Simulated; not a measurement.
# Relaxation around Se on the C site in SiC

Se on the C site in SiC, a crystal with space group P6₃mc: neutral, in a supercell of 108 atoms whose total spin moment was set to 2 μB. The atoms were relaxed with r²SCAN.

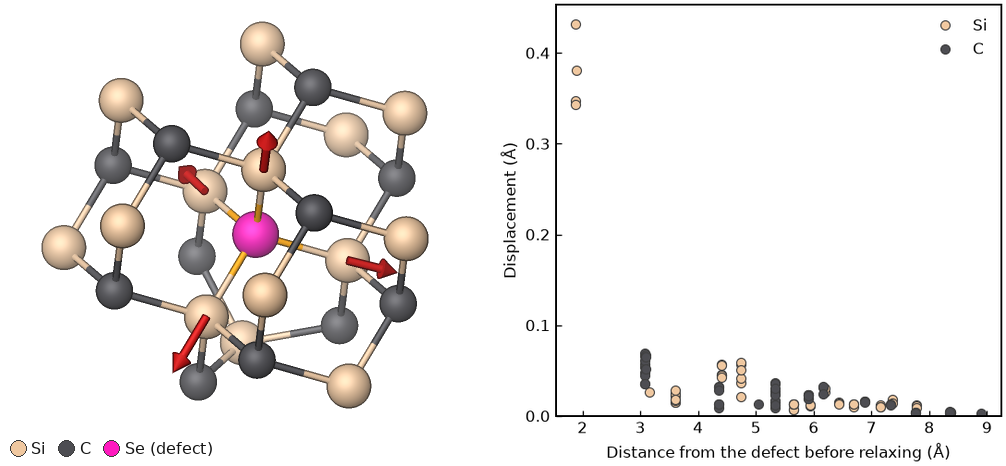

Left: the surroundings of the defect before relaxing, with arrows 3 times as long as the displacements. Right: how far each other atom moves.

The nearest neighbours of the Se atom are four Si. Their distance from it grows from 1.89 to 2.26 Å on average. The largest displacement of another atom is 0.43 Å; beyond 4.6 Å, half the shortest distance between a defect and its periodic image, no atom moves by more than 0.06 Å.

The run (relaxation of atoms, r2SCAN, spin-polarised, Si54C53Se, 108 atoms, k-mesh 1×1×1, cutoff 500 eV) took 21 min on 4 threads of Intel Xeon Platinum 8259CL at 2.50GHz (Skylake/Cascade Lake), shared host.
